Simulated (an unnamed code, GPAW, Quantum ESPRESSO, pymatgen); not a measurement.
# V3Si: relaxed cells against the measured structure, part 2 of 2

The experiment: a structure determination of V3Si (Physica Status Solidi, Sectio A: Applied Research 44 499 1977; from the Crystallography Open Database) gives coordinates of symmetry Pm-3n and, in the standard setting, a = 4.7249 Å; the temperature isn't stated. Of 3 other database entries left by a screen for date, conditions and known doubts (one for each paper, copies merged, outliers from papers on other subjects dropped), 3 agree within 0.3 % on the edges; their volumes differ by -0.2 to +0.8 %. An edge of 4.7243 Å at 300 K is reported in arxiv:2309.11055. The runs start from another database entry of the same phase, one of these (a = 4.7320 Å). The calculations give a static lattice, without the thermal and zero-point expansion that the measured cell holds, so a cell somewhat smaller than measured can be the better one. How near does each level of theory come, and at what cost?

Plane-wave DFT relaxations.

So far, conv a (Å): step 2 (PBE, the base run) 4.70; step 3 (LDA) 4.61; step 4 (PBEsol) 4.65.

## 5. RPBE

Level of this step: DFT, RPBE, plane waves, PAW files of the set soft_1, scalar-relativistic, ferromagnetic start, cell and ions relaxed at zero pressure, no thermal or zero-point expansion; PAW set soft_1 (unnamed code).

RPBE strengthens the exchange enhancement, which loosens bonds further than PBE does.

input.yaml reads:

```yaml
crystal:
  lattice:
    - [4.732, 0.0, 0.0]
    - [0.0, 4.732, 0.0]
    - [0.0, 0.0, 4.732]
  atoms:
    - { symbol: V, position: [0.25, 0.0, 0.5], spin: 2.0 }
    - { symbol: V, position: [0.5, 0.75, 0.0], spin: 2.0 }
    - { symbol: V, position: [0.75, 0.0, 0.5], spin: 2.0 }
    - { symbol: V, position: [0.5, 0.25, 0.0], spin: 2.0 }
    - { symbol: V, position: [0.0, 0.5, 0.75], spin: 2.0 }
    - { symbol: V, position: [0.0, 0.5, 0.25], spin: 2.0 }
    - { symbol: Si, position: [0.0, 0.0, 0.0] }
    - { symbol: Si, position: [0.5, 0.5, 0.5] }
magnetization:
  spin_polarized: true
kpoints:
  mp_grid: { grid: [7, 7, 7] }
scf:
  occupations: { method: fermi_dirac, width: 0.05 }
hamiltonian:
  xc: rpbe
  pseudopotentials: { kind: paw, paw: { folder: soft_1 } }
relax:
  f_tol: 0.01
  max_steps: 60
  cell: { stress_tol: 0.02 }
output:
  forces: true
  stress: true
```

Run with:

```console
dft run input.yaml --threads 4 --pin off --max-ram 16384MiB --backend cpu --events-out ev --progress --plain --runs-dir out
```

Numbers of over 12 decimals in the logs are rounded to 6 here.

The log of the run:

```text
[...]
Crystal: 8 atoms, lattice volume = 105.958 Å³
Basis set: ecut = 420 eV, 2103 PW (Γ), exchange–correlation on 64×64×64 points (8 copies of the dense FFT grid, shifted against one another)
Bands: 59, of which v1, the nominal top of the filled ones, is band 43 counted from 1 (42 counted from 0)
Symmetry: 48 space group operations
[...]
- [0, 0.0, 4.734970]
  atoms:
    - { symbol: V, position: [0.250000, 0, 0.500000] }
    - { symbol: V, position: [0.500000, 0.75, 0] }
    - { symbol: V, position: [0.75, 0, 0.500000] }
    - { symbol: V, position: [0.500000, 0.250000, 0] }
    - { symbol: V, position: [0, 0.500000, 0.75] }
    - { symbol: V, position: [0, 0.500000, 0.250000] }
    - { symbol: Si, position: [0, 0, 0] }
    - { symbol: Si, position: [0.500000, 0.500000, 0.500000] }
[key lines of the parts left out:]
SCF converged after 9 iterations
Magnetization: -0.0000 μB (43.0000 up, 43.0000 down)
Free energy (F): -18782.405434 eV
Fermi energy:    15.536121 eV
P = ⅓ Tr σ = -0.0120 GPa (-0.120 kbar)
```

Wall time 17 s (4 threads of Arm Neoverse V1, shared host); peak memory 0.58 GiB; 65 s of CPU time.

Conventional cell: a = 4.7350 Å (+0.21 %); volume 13.270 Å³ an atom; the starting moments died out.

RPBE: volume error +0.6 %, against -1.5 % for PBE; the edges move by 0.71 % at most.

## 6. PBE, fixed cell

Holding the starting cell shows how hard the functional pushes on it.

input.yaml: that of step 5 with these lines changed.

```diff
@@ -21,3 +21,3 @@
 hamiltonian:
-  xc: rpbe
+  xc: pbe
   pseudopotentials: { kind: paw, paw: { folder: soft_1 } }
@@ -26,3 +26,2 @@
   max_steps: 60
-  cell: { stress_tol: 0.02 }
 output:
```

The log of the run:

```text
[...]
atoms:
    - { symbol: V, position: [0.25, 0.0, 0.5] }
    - { symbol: V, position: [0.5, 0.750000, 0.0] }
    - { symbol: V, position: [0.750000, 0.0, 0.5] }
    - { symbol: V, position: [0.5, 0.25, 0.0] }
    - { symbol: V, position: [0.0, 0.5, 0.750000] }
    - { symbol: V, position: [0.0, 0.5, 0.25] }
    - { symbol: Si, position: [0.0, 0.0, 0.0] }
    - { symbol: Si, position: [0.5, 0.5, 0.5] }
[key lines of the parts left out:]
SCF converged after 14 iterations
Magnetization: -0.0000 μB (43.0000 up, 43.0000 down)
Free energy (F): -18749.850037 eV
Fermi energy:    15.460405 eV
P = ⅓ Tr σ = -3.5663 GPa (-35.663 kbar)
```

The job ended after 6.6 s (4 threads; peak memory 0.57 GiB; 25 s of CPU time).

Fixed cell: the pressure is -3.6 GPa, so this level wants a smaller cell.

## 7. PBE (GPAW)

PBE is run once more in GPAW, as an independent check.

An ASE script drives it: GPAW 26.7.0, plane waves to 700 eV, k-mesh 7×7×7, Fermi–Dirac 0.05 eV, symmetry fixed, BFGS on atoms and cell to 0.01 eV/Å.

Run with:

```console
OMP_NUM_THREADS=1 mpirun -n 4 gpaw python run.py > run.log
```

The log of the run:

```text
Step     Time          Energy          fmax
BFGS:    0 --:--:--      -65.579127        0.189321
BFGS:    1 --:--:--      -65.580595        0.173823
BFGS:    2 --:--:--      -65.588364        0.002657
converged: True
cell: [ 4.7125  4.7125  4.7125 90.     90.     90.    ]
pressure (GPa): 0.033
```

Conventional cell: a = 4.7125 Å (-0.26 %); volume 13.082 Å³ an atom; the starting moments died out.

PBE (GPAW): volume error -0.8 %, against -1.5 % for PBE; the edges move by 0.23 % at most; the session doesn't test why, and the cutoff of that run wasn't checked.

## 8. PBE-D3(BJ)

A dispersion term is added to PBE, to see how much it pulls the cell in.

input.yaml: that of step 6 with these lines changed.

```diff
@@ -23,2 +23,3 @@
   pseudopotentials: { kind: paw, paw: { folder: soft_1 } }
+  dispersion: d3bj
 relax:
@@ -26,2 +27,3 @@
   max_steps: 60
+  cell: { stress_tol: 0.02 }
 output:
```

Run with:

```console
dft run input.yaml --threads 4 --pin off --max-ram 16384MiB --backend cpu --events-out ev --progress --plain --runs-dir out
```

The log of the run:

```text
[...]
Crystal: 8 atoms, lattice volume = 105.958 Å³
Basis set: ecut = 420 eV, 2103 PW (Γ), exchange–correlation on 64×64×64 points (8 copies of the dense FFT grid, shifted against one another)
Bands: 59, of which v1, the nominal top of the filled ones, is band 43 counted from 1 (42 counted from 0)
Symmetry: 48 space group operations
[...]
- [4.635106, 0, 0]
    - [0, 4.635106, 0]
    - [0, 0, 4.635106]
  atoms:
    - { symbol: V, position: [0.25, 0, 0.5] }
    - { symbol: V, position: [0.5, 0.75, 0] }
    - { symbol: V, position: [0.75, 0, 0.5] }
    - { symbol: V, position: [0.5, 0.25, 0] }
    - { symbol: V, position: [0, 0.5, 0.75] }
    - { symbol: V, position: [0, 0.5, 0.25] }
    - { symbol: Si, position: [0, 0, 0] }
    - { symbol: Si, position: [0.5, 0.5, 0.5] }
[key lines of the parts left out:]
SCF converged after 10 iterations
Magnetization: 0.0000 μB (43.0000 up, 43.0000 down)
Free energy (F): -18755.147194 eV
Fermi energy:    16.590310 eV
P = ⅓ Tr σ = -0.0064 GPa (-0.064 kbar)
```

It took 26 s on 4 threads; peak memory 0.58 GiB; 99 s of CPU time.

Conventional cell: a = 4.6351 Å (-1.90 %); volume 12.448 Å³ an atom; the starting moments died out.

PBE-D3(BJ): volume error -5.6 %, against -1.5 % for PBE; the edges move by 1.42 % at most.

## 9. PBE-D4

Semilocal functionals miss long-range dispersion, so an attractive term is added, which should shrink the cell. D4 scales its coefficients with the atomic charges, which D3 doesn't.

input.yaml: that of step 8 with these lines changed.

```diff
@@ -23,3 +23,3 @@
   pseudopotentials: { kind: paw, paw: { folder: soft_1 } }
-  dispersion: d3bj
+  dispersion: d4
 relax:
```

The log of the run:

```text
[...]
Crystal: 8 atoms, lattice volume = 105.958 Å³
Basis set: ecut = 420 eV, 2103 PW (Γ), exchange–correlation on 64×64×64 points (8 copies of the dense FFT grid, shifted against one another)
Bands: 59, of which v1, the nominal top of the filled ones, is band 43 counted from 1 (42 counted from 0)
Symmetry: 48 space group operations
[...]
- [0, 0.0, 4.664246]
  atoms:
    - { symbol: V, position: [0.250000, 0, 0.500000] }
    - { symbol: V, position: [0.500000, 0.75, 0] }
    - { symbol: V, position: [0.75, 0, 0.500000] }
    - { symbol: V, position: [0.500000, 0.250000, 0] }
    - { symbol: V, position: [0, 0.500000, 0.75] }
    - { symbol: V, position: [0, 0.500000, 0.250000] }
    - { symbol: Si, position: [0, 0, 0] }
    - { symbol: Si, position: [0.500000, 0.500000, 0.500000] }
[key lines of the parts left out:]
SCF converged after 9 iterations
Magnetization: 0.0000 μB (43.0000 up, 43.0000 down)
Free energy (F): -18752.992468 eV
Fermi energy:    16.241585 eV
P = ⅓ Tr σ = -0.0012 GPa (-0.012 kbar)
```

The job ended after 26 s (4 threads; peak memory 0.58 GiB).

Conventional cell: a = 4.6643 Å (-1.28 %); volume 12.684 Å³ an atom; the starting moments died out.

PBE-D4: volume error -3.8 %, against -1.5 % for PBE; the edges move by 0.80 % at most.

## 10. All runs together

```csv
run,Δa (%),ΔV (%),wall time
PBE,-0.49,-1.5,24 s
LDA,-2.49,-7.3,28 s
PBEsol,-1.58,-4.7,25 s
RPBE,+0.21,+0.6,17 s
PBE (GPAW),-0.26,-0.8,–
PBE-D3(BJ),-1.90,-5.6,26 s
PBE-D4,-1.28,-3.8,26 s
```

The unnamed code times are on 4 threads of Arm Neoverse V1, shared host.

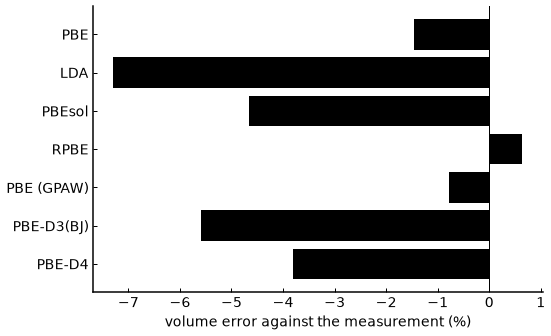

Volume error of each run; bars to the left are cells smaller than measured.

## 11. What came out

```yaml
measured_volume: 13.185 Å³ an atom
range_over_the_levels_shown_base_settings: -7.3 to +0.6 %
a_rpbe: 4.7350 Å (measured 4.7249 Å)
```

In words: Among the levels shown here at base settings, second runs of a level in another program or with other potentials apart, nearest the measured volume is RPBE (+0.6 %) and furthest LDA (-7.3 %). Thermal and zero-point motion add to the measured volume, from a few tenths of a percent in stiff or open networks to a few percent in soft salts, soft metals and crystals of the lightest elements, and a static lattice lacks it, so the fair target lies somewhat below the measured value, by an amount that wasn't calculated. The other entries differ from the reference by up to 0.8 % in volume. The order among levels that lie close together is therefore not settled, and convergence was looked at for the base level at most. Even PBE lies below the measured volume. Dispersion changes the volume by -4.1 points in PBE-D3(BJ) and -2.3 points in PBE-D4. Pairwise terms ignore metallic screening; in a metal they tend to overbind, and a gain from them may be a cancelling of errors. PBE (GPAW) lands +0.7 points from the PBE run in the unnamed code; the session doesn't test why, and the cutoff of that run wasn't checked. Among the unnamed-code levels shown, wall times run from 17 s (RPBE) to 28 s (LDA); they depend on the number of relaxation steps and on a shared host as well as on the functional. The series held 16 more runs that this account leaves out, of which 6 used unsound settings on purpose. Their results may lie outside the ranges given here.

[Logs are printed without paths, hosts, clocks, repeated set-up lines and the standing remarks that a program may print on its own settings, such as how far it seeks lower states.]

[Hosts, paths, dates, database ids (printed as entryN), source tags and the programs' standing remarks are cut or masked in the printed files.]

[Quantum ESPRESSO's closing line is left out.]

[This study's Quantum ESPRESSO runs used version 7.5.]
